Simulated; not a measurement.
**Charge state 0 of V_S in MgS (Fm-3m)**

Wanted: the geometry of V_S at charge 0 in MgS (Fm-3m), and the states that it brings. We take a cell of 54 host atoms with 1 S taken out.

Calculated with an electronic-structure code; plane-wave PAW DFT, PBEsol; relaxation and single points of a defect supercell.

## Step 1: The starting structure

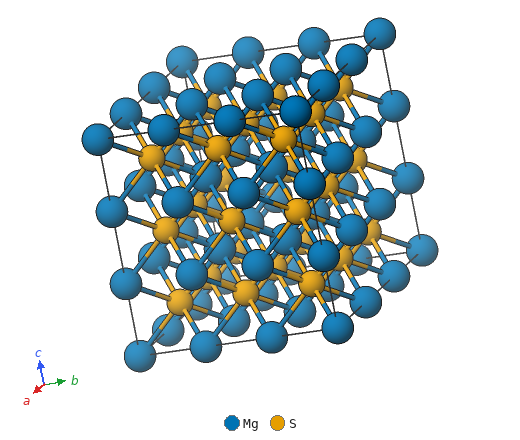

Start, viewed slightly off an axis; magnesium blue, sulfur orange. Bonds to atoms that aren't drawn are left out. Some periodic images of atoms are drawn too.

The cell holds 53 atoms: 27 Mg and 26 S. Its edges and angles: a = 10.992 Å, b = 10.992 Å, c = 10.992 Å, α = 60.0°, β = 60.0°, γ = 60.0°. It derives from MgS (space group Fm-3m). Nearest the centre at fractional (0.500, 0.500, 0.500): Mg50 at 2.59 Å, Mg46 at 2.59 Å, Mg34 at 2.59 Å, Mg28 at 2.59 Å, Mg32 at 2.59 Å, Mg44 at 2.59 Å, S26 at 3.66 Å, S24 at 3.66 Å.

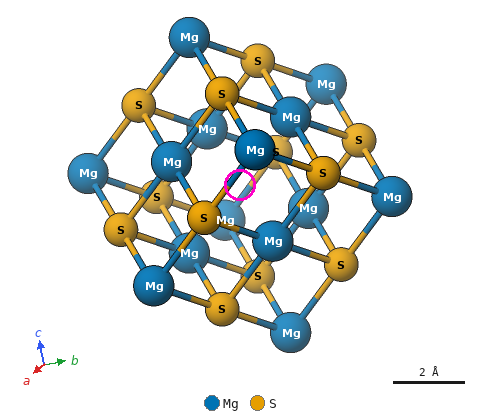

The atoms within 5 Å of the centre. A ring marks the centre wherever it is empty.

Screening for the image-charge correction: ε∞ = 5.53, ε0 = 14.81, from a response run on this crystal (DFPT, PBEsol) at that run's own cell.

The cell's shortest repeat is 11.0 Å.

## Step 2: Geometry, PBEsol

Each atom starts 0.05 Å or so off its site in a random direction: a symmetric start keeps its symmetry, and would miss off-centre moves and Jahn–Teller distortions. Forces are taken at one point at (¼, ¼, ¼).

q0.relax/input.yaml

```yaml
crystal:
  lattice:
    - [0.0, 7.77285385, 7.77285385]
    - [7.77285385, 0.0, 7.77285385]
    - [7.77285385, 7.77285385, 0.0]
  atoms:
    - { symbol: Mg, position: [0.0, 0.0, 0.0] }
    - { symbol: S, position: [0.16666667, 0.16666667, 0.16666667] }
    - { symbol: Mg, position: [0.0, 0.0, 0.33333333] }
    - { symbol: S, position: [0.16666667, 0.16666667, 0.5] }
    - { symbol: Mg, position: [0.0, 0.0, 0.66666667] }
    - { symbol: S, position: [0.16666667, 0.16666667, 0.83333333] }
    - { symbol: Mg, position: [0.0, 0.33333333, 0.0] }
    - { symbol: S, position: [0.16666667, 0.5, 0.16666667] }
    - { symbol: Mg, position: [0.0, 0.33333333, 0.33333333] }
    - { symbol: S, position: [0.16666667, 0.5, 0.5] }
    - { symbol: Mg, position: [0.0, 0.33333333, 0.66666667] }
    - { symbol: S, position: [0.16666667, 0.5, 0.83333333] }
    - { symbol: Mg, position: [0.0, 0.66666667, 0.0] }
    - { symbol: S, position: [0.16666667, 0.83333333, 0.16666667] }
    - { symbol: Mg, position: [0.0, 0.66666667, 0.33333333] }
    - { symbol: S, position: [0.16666667, 0.83333333, 0.5] }
    - { symbol: Mg, position: [0.0, 0.66666667, 0.66666667] }
    - { symbol: S, position: [0.16666667, 0.83333333, 0.83333333] }
    - { symbol: Mg, position: [0.33333333, 0.0, 0.0] }
    - { symbol: S, position: [0.5, 0.16666667, 0.16666667] }
    - { symbol: Mg, position: [0.33333333, 0.0, 0.33333333] }
    - { symbol: S, position: [0.5, 0.16666667, 0.5] }
    - { symbol: Mg, position: [0.33333333, 0.0, 0.66666667] }
    - { symbol: S, position: [0.5, 0.16666667, 0.83333333] }
    - { symbol: Mg, position: [0.33333333, 0.33333333, 0.0] }
    - { symbol: S, position: [0.5, 0.5, 0.16666667] }
    - { symbol: Mg, position: [0.33333333, 0.33333333, 0.33333333] }
    - { symbol: Mg, position: [0.33333333, 0.33333333, 0.66666667] }
    - { symbol: S, position: [0.5, 0.5, 0.83333333] }
    - { symbol: Mg, position: [0.33333333, 0.66666667, 0.0] }
    - { symbol: S, position: [0.5, 0.83333333, 0.16666667] }
    - { symbol: Mg, position: [0.33333333, 0.66666667, 0.33333333] }
    - { symbol: S, position: [0.5, 0.83333333, 0.5] }
    - { symbol: Mg, position: [0.33333333, 0.66666667, 0.66666667] }
    - { symbol: S, position: [0.5, 0.83333333, 0.83333333] }
    - { symbol: Mg, position: [0.66666667, 0.0, 0.0] }
    - { symbol: S, position: [0.83333333, 0.16666667, 0.16666667] }
    - { symbol: Mg, position: [0.66666667, 0.0, 0.33333333] }
    - { symbol: S, position: [0.83333333, 0.16666667, 0.5] }
    - { symbol: Mg, position: [0.66666667, 0.0, 0.66666667] }
    - { symbol: S, position: [0.83333333, 0.16666667, 0.83333333] }
    - { symbol: Mg, position: [0.66666667, 0.33333333, 0.0] }
    - { symbol: S, position: [0.83333333, 0.5, 0.16666667] }
    - { symbol: Mg, position: [0.66666667, 0.33333333, 0.33333333] }
    - { symbol: S, position: [0.83333333, 0.5, 0.5] }
    - { symbol: Mg, position: [0.66666667, 0.33333333, 0.66666667] }
    - { symbol: S, position: [0.83333333, 0.5, 0.83333333] }
    - { symbol: Mg, position: [0.66666667, 0.66666667, 0.0] }
    - { symbol: S, position: [0.83333333, 0.83333333, 0.16666667] }
    - { symbol: Mg, position: [0.66666667, 0.66666667, 0.33333333] }
    - { symbol: S, position: [0.83333333, 0.83333333, 0.5] }
    - { symbol: Mg, position: [0.66666667, 0.66666667, 0.66666667] }
    - { symbol: S, position: [0.83333333, 0.83333333, 0.83333333] }
  host:
    repeats: [3, 3, 3]
    atoms:
      - { symbol: Mg, position: [0.0, 0.0, 0.0] }
      - { symbol: S, position: [0.5, 0.5, 0.5] }
basis:
  ecutwfc: 420
  xc_grid: 2
hamiltonian:
  xc: pbesol
kpoints:
  mp_grid: { grid: [1, 1, 1], shift: [0.25, 0.25, 0.25] }
scf:
  occupations: { method: fixed }
  max_iter: 100
output:
  forces: true
  charged_corrections:
    epsilon: 5.53
    static_epsilon: 14.81
    defect_position: [0.5, 0.5, 0.5]
relax:
  f_tol: 0.02
  max_steps: 80
  random_displacement: { amplitude: 0.05, seed: 743 }
checkpoint:
  write: "../q0.relax.run"
  compress: false
  write_wavefunctions: true
  write_every: 100000
```

Command:

```
$ dft run input.yaml --threads 4 --pin off --max-ram 7536MiB --backend cpu --events-out ev --progress --plain --runs-dir out
```

Numbers of over 12 decimals in the logs are rounded to 6 here.

The program printed:

```text
[... repeated set-up lines and file paths are left out, and long positions are rounded to six places ...]
Engine: dft, aarch64-unknown-linux-gnu
Pseudopotentials: kind: paw
Pseudopotential: Mg, paw, valence charge 10, recommended cutoff 420 eV (normal), Mg.paw
Pseudopotential: S, paw, valence charge 6, recommended cutoff 420 eV (normal), S.paw
Functional definition: PBEsol
  exchange = pbesol_x
  correlation = pbesol_c
Crystal: 53 atoms, lattice volume = 939.229 Å³
Basis set: ecut = 420 eV, 18197 PW (Γ), exchange–correlation on 150×150×150 points (8 copies of the dense FFT grid, shifted against one another)
Bands: 266, of which v1, the nominal top of the filled ones, is band 213 counted from 1 (212 counted from 0)
Symmetry: 1 space group operations
k-points: 1
Non-local potential: Mg, projectors of the file, l = 0: 3, l = 1: 2, l = 2: 1
Non-local potential: S, projectors of the file, l = 0: 2, l = 1: 2, l = 2: 2
PAW form: soft (Blöchl's): semilocal exchange-correlation on the pseudo side does not see the compensation charge
PAW frozen core: Mg, regenerated for the run's functional, and the local potential with it (the file was generated under x = pbe(κ = 0.804, μ = 0.219515), c = pbe(β = 0.066725))
PAW frozen core: S, regenerated for the run's functional, and the local potential with it (the file was generated under x = pbe(κ = 0.804, μ = 0.219515), c = pbe(β = 0.066725))
PAW one-centre angular grid: Mg, 110 points (default); XC on 64 Gauss nodes
PAW one-centre angular grid: S, 110 points (default); XC on 64 Gauss nodes
Initial density: superposition of atomic densities (neutral atoms: chi_scale 0, normalization atom), corrected by the library's trained network
Initial wavefunctions: pseudopotential atomic-orbital guess
Functional: x = pbesol(κ = 0.804, μ = 0.123457), c = pbesol(β = 0.046)
SCF iter   1: F=—  HF=-74705.819570 eV  |F-HF|=—  |Δ(HF+E_count)|=         —  Δρ=3.18e-3  dr2=1.15e-1  ethr=1.77e-3  ⟨swp⟩=7.0  Hψ=773  notcnv=0  defer=49
preconditioner: auto → Resta (q_TF=auto, 2.391 Å⁻¹)  ε∞=3.9  [insulator: Δε(μ)=2.067 eV  Ē_g=10.372 eV  n_scr=228 (ndim 8)  ℏωp=17.6 eV  f_vac=0.000  ε∞_Penn≈3.9]
SCF iter   2: F=—  HF=-74705.794843 eV  |F-HF|=—  |Δ(HF+E_count)|=   2.47e-2  Δρ=1.55e-3  dr2=2.57e-2  ethr=2.70e-5  ⟨swp⟩=2.0  Hψ=379  notcnv=0  defer=51
SCF iter   3: F=—  HF=-74705.790908 eV  |F-HF|=—  |Δ(HF+E_count)|=   3.93e-3  Δρ=3.48e-4  dr2=1.40e-3  ethr=6.03e-6  ⟨swp⟩=3.0  Hψ=327  notcnv=0  defer=51
SCF iter   4: F=—  HF=-74705.790557 eV  |F-HF|=—  |Δ(HF+E_count)|=   3.51e-4  Δρ=6.24e-5  dr2=7.04e-5  ethr=3.29e-7  ⟨swp⟩=2.0  Hψ=279  notcnv=0  defer=51
iter 5 did not close the SCF: its close was put off for the readings that it lacked (scf_convergence_deferred on its scf_iter line)
SCF iter   5: F=-74705.790551 eV  HF=-74705.790552 eV  |F-HF|=4.75e-7  |Δ(HF+E_count)|=   5.34e-6  Δρ=1.46e-5  dr2=2.55e-6  ethr=1.65e-8  ⟨swp⟩=2.0  Hψ=345  notcnv=0  defer=51
SCF iter   6: F=-74705.790552 eV  HF=-74705.790552 eV  |F-HF|=3.80e-8  |Δ(HF+E_count)|=   9.53e-8  Δρ=2.67e-6  dr2=9.09e-8  ethr=5.99e-10  ⟨swp⟩=2.0  Hψ=806  notcnv=0
SCF 1 converged in 6 iterations: F = -74705.790552 eV  dr2 = 9.09e-8
  greatest PAW one-centre occupation: 1.000 electrons in one spin orbital (limit 2), on the Mg atom at site 12 (counted from 0), in its partial waves of l = 0
relax step   1: F+E_penalty+E_count = -74705.79055179 eV  Δ(F+E_penalty+E_count) = +0.000e0 eV  max|allowed force component| = 4.639e-1 eV/Å  Δτ_max = 0.0000 Å  (6 SCF iters, dr2 threshold 1.00e-5 eV, accepted)
[... the SCF cycles and remarks between the steps are left out from here to the last step ...]
relax step   2: F+E_penalty+E_count = -74706.07802892 eV  Δ(F+E_penalty+E_count) = -2.875e-1 eV  max|allowed force component| = 2.537e-1 eV/Å  Δτ_max = 0.1059 Å  (5 SCF iters, dr2 threshold 1.34e-5 eV, accepted)
relax step   3: F+E_penalty+E_count = -74706.17668716 eV  Δ(F+E_penalty+E_count) = -9.866e-2 eV  max|allowed force component| = 1.163e-2 eV/Å  Δτ_max = 0.0675 Å  (5 SCF iters, dr2 threshold 4.02e-6 eV, accepted)
iter 1 solved again at ethr=2.24e-10 eV; its pass at ethr=3.10e-3 eV (dr2=9.55e-7 eV) is discarded
SCF iter   1: F=—  HF=-74706.176455 eV  |F-HF|=—  |Δ(HF+E_count)|=         —  Δρ=7.51e-6  dr2=9.55e-7  ethr=2.24e-10  ⟨swp⟩=1.0  Hψ=680  notcnv=0  defer=47
SCF iter   2: F=—  HF=-74706.176688 eV  |F-HF|=—  |Δ(HF+E_count)|=   2.32e-4  Δρ=4.24e-6  dr2=2.88e-7  ethr=2.24e-10  ⟨swp⟩=2.0  Hψ=326  notcnv=0  defer=47
SCF iter   3: F=-74706.176688 eV  HF=-74706.176688 eV  |F-HF|=6.64e-9  |Δ(HF+E_count)|=  8.00e-10  Δρ=1.18e-6  dr2=2.39e-8  ethr=2.35e-11  ⟨swp⟩=4.0  Hψ=735  notcnv=0
SCF 4 converged in 3 iterations: F = -74706.176688 eV  dr2 = 2.39e-8
relax step   4: F+E_penalty+E_count = -74706.17668750 eV  Δ(F+E_penalty+E_count) = -3.416e-7 eV  max|allowed force component| = 1.165e-2 eV/Å  Δτ_max = 0.0000 Å  (3 SCF iters, accepted)
NSCF: frozen V_eff on 1 k-points
the search or the solves at the SCF's close may have found levels that the self-consistency loop had missed (the run counts none). By its estimate they hold under 1e-12 electrons; where the run keeps them, the occupations were computed again with them
the band table was solved once a step of the walk had ended and its energy, with any forces and stress, was formed, with the checks that follow a solve (1109 applications of the Hamiltonian). They found nothing against the state; [...]
SCF converged after 3 iterations
Free energy (F): -74706.176688 eV
Harris-Foulkes:  -74706.176688 eV  (|F-HF|=6.64e-9)
Internal energy: -74706.176688 eV  (E = F + TS)
E sigma→0 (E₀):  -74706.176688 eV
Fermi energy:    7.489988 eV
--- Per-component energies (eV) ---
  E_band       = -8962.233276
  E_kinetic    = 4896.004734
  E_local      = -45110.064720  (includes V_loc(G=0)·N_el)
  E_nonlocal   = 3325.447958
  E_hartree    = 16062.737953
  E_xc         = -3315.456032
  E_vxc        = -3331.595339  (∫ρ·V_xc dr)
  E_paw        = -22790.279924  (= ΣΔE_a)
  E_vpaw       = -867.501750  (= ΣTr[D̂ρ^β])
  E_aug_tail   = -0.000074  (compensation charges beyond the density's cutoff)
  E_ewald      = -27777.766544
  E_core_change = 3.199963  (= ΣΔE_core)
  E_smearing   = -0.000000  (= −TS)
  E_closure    = 0.000000  (closes the sum)
  Σ components = -74706.176688   (vs F -74706.176688, Δ=0.00e0)
--- Forces (eV/Å), atoms counted from 1 ---
  atom   1  Mg    -0.00170451     0.00081651    -0.00240149
  atom   2  S      0.00179304     0.00547828     0.00509688
  [... 23 atoms left out ...]
  atom  26  S     -0.00152652    -0.00724243     0.00222775
  [... 1 atom left out ...]
  atom  28  Mg     0.00220177     0.00750529    -0.00964257
  [... 3 atoms left out ...]
  atom  32  Mg     0.00340133     0.00840192     0.00784453
  [... 1 atom left out ...]
  atom  34  Mg    -0.00835791     0.00224913     0.00718981
  [... 4 atoms left out ...]
  atom  39  S     -0.00888869    -0.00511264    -0.00423367
  [... 3 atoms left out ...]
  atom  43  S      0.00209055    -0.00254842     0.00846762
  atom  44  Mg    -0.00415712     0.00245469     0.00101567
  atom  45  S      0.00618508     0.00141116     0.00738594
  atom  46  Mg    -0.00499411     0.00142508    -0.00887928
  [... 3 atoms left out ...]
  atom  50  Mg     0.00547027    -0.01164523    -0.00474615
  [... 3 atoms left out ...]
  max |Σ_I F_I| component: 4.73e-5 eV/Å
--- Band table (eV) ---
  k-point 0: bands = ["-68.0822", "-68.0813", "-68.0805", "-68.0799", [... 258 left out ...] "13.5609", "13.5931", "13.6082", "13.6088"]
--- Relaxed structure (4 steps of the walk, 4 accepted, 0 SCFs on fresh bases) ---
  F+E_penalty+E_count = -74706.17668750 eV   max|allowed force component| = 1.165e-2 eV/Å
  atoms:
    - { symbol: Mg, position: [-0.000413, 6.38897489288177e-5, -4.514069418490985e-5] }
    - { symbol: S, position: [0.166116, 0.166452, 0.166656] }
    [... 23 atoms left out ...]
    - { symbol: S, position: [0.499583, 0.499649, 0.167569] }
    [... 1 atom left out ...]
    - { symbol: Mg, position: [0.337667, 0.338023, 0.661643] }
    [... 3 atoms left out ...]
    - { symbol: Mg, position: [0.336727, 0.662379, 0.337250] }
    [... 1 atom left out ...]
    - { symbol: Mg, position: [0.336502, 0.662631, 0.662817] }
    [... 4 atoms left out ...]
    - { symbol: S, position: [0.831760, 0.167613, 0.500210] }
    [... 3 atoms left out ...]
    - { symbol: S, position: [0.831851, 0.499552, 0.167832] }
    - { symbol: Mg, position: [0.661792, 0.337504, 0.337826] }
    - { symbol: S, position: [0.832159, 0.499622, 0.500100] }
    - { symbol: Mg, position: [0.661965, 0.337619, 0.662406] }
    [... 3 atoms left out ...]
    - { symbol: Mg, position: [0.662514, 0.662063, 0.337496] }
    [... 3 atoms left out ...]
```

Wall time 30 s (4 threads of Arm Neoverse V2, shared host); peak memory 1.6 GiB.

Step by step:

| step | energy less that of the first step (eV) | largest force component (eV/Å) |
| --- | --- | --- |
| 1 | 0.0000 | 0.4639 |
| 2 | -0.2875 | 0.2537 |
| 3 | -0.3861 | 0.0116 |
| 4 | -0.3861 | 0.0116 |

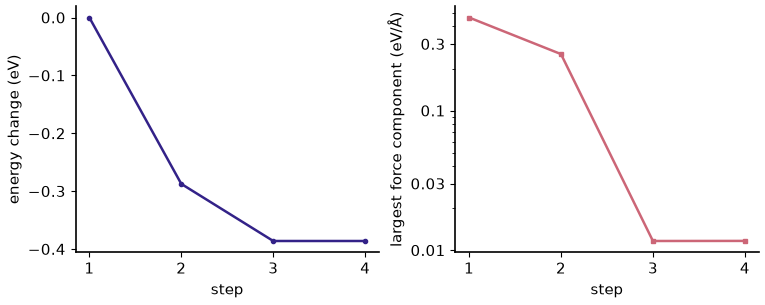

Energy and largest force along the relaxation.

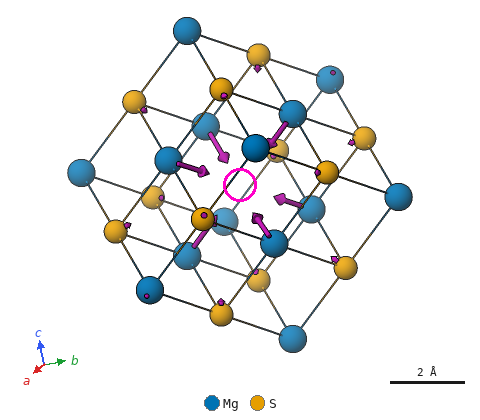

Displacements in the relaxation from the typed sites near the centre, exaggerated, the mean shift taken out; the longest in the cell stands for 0.08 Å. A ring marks the centre wherever it is empty.

The atoms that moved most (Å, from the sites as typed, ahead of the random displacement, the mean shift of all atoms taken out):

| atom | dx | dy | dz | length |
| --- | --- | --- | --- | --- |
| Mg28 | -0.001 | -0.002 | 0.075 | 0.075 |
| Mg44 | 0.069 | 0.000 | 0.000 | 0.069 |
| Mg46 | 0.002 | -0.066 | 0.002 | 0.066 |
| Mg50 | -0.002 | 0.004 | -0.063 | 0.063 |
| Mg32 | -0.001 | 0.060 | -0.002 | 0.060 |
| Mg34 | -0.060 | -0.002 | -0.002 | 0.060 |
| S31 | 0.001 | 0.011 | -0.009 | 0.015 |
| S6 | 0.000 | 0.002 | 0.014 | 0.015 |

The largest force component ends at 0.0116 eV/Å, within the tolerance of 0.02 eV/Å. The energy fell by 0.39 eV, counted from the randomly displaced start.

Neighbours of the ideal centre at the end:

| atom | distance (Å) |
| --- | --- |
| Mg28 | 2.521 |
| Mg46 | 2.521 |
| Mg50 | 2.523 |
| Mg44 | 2.524 |
| Mg34 | 2.530 |
| Mg32 | 2.534 |
| S31 | 3.648 |
| S33 | 3.649 |
| S43 | 3.650 |
| S45 | 3.650 |
| S39 | 3.650 |
| S29 | 3.651 |
| S24 | 3.653 |
| S16 | 3.653 |
| S12 | 3.654 |
| S26 | 3.658 |

[end of part 1 of 2]

[Logs are printed without paths, hosts, clocks, repeated set-up lines and the standing remarks that a program may print on its own settings, such as how far it seeks lower states.]

[Hosts, paths, dates, database ids (printed as entryN), source tags and the programs' standing remarks are cut or masked in the printed files.]

[A defect's name tells the site on which it was built; relaxed atoms can leave that site.]

[For some hosts the program warned that the k-mesh of the response run may be too coarse for force constants and the static dielectric constant; such warnings are not shown here.]
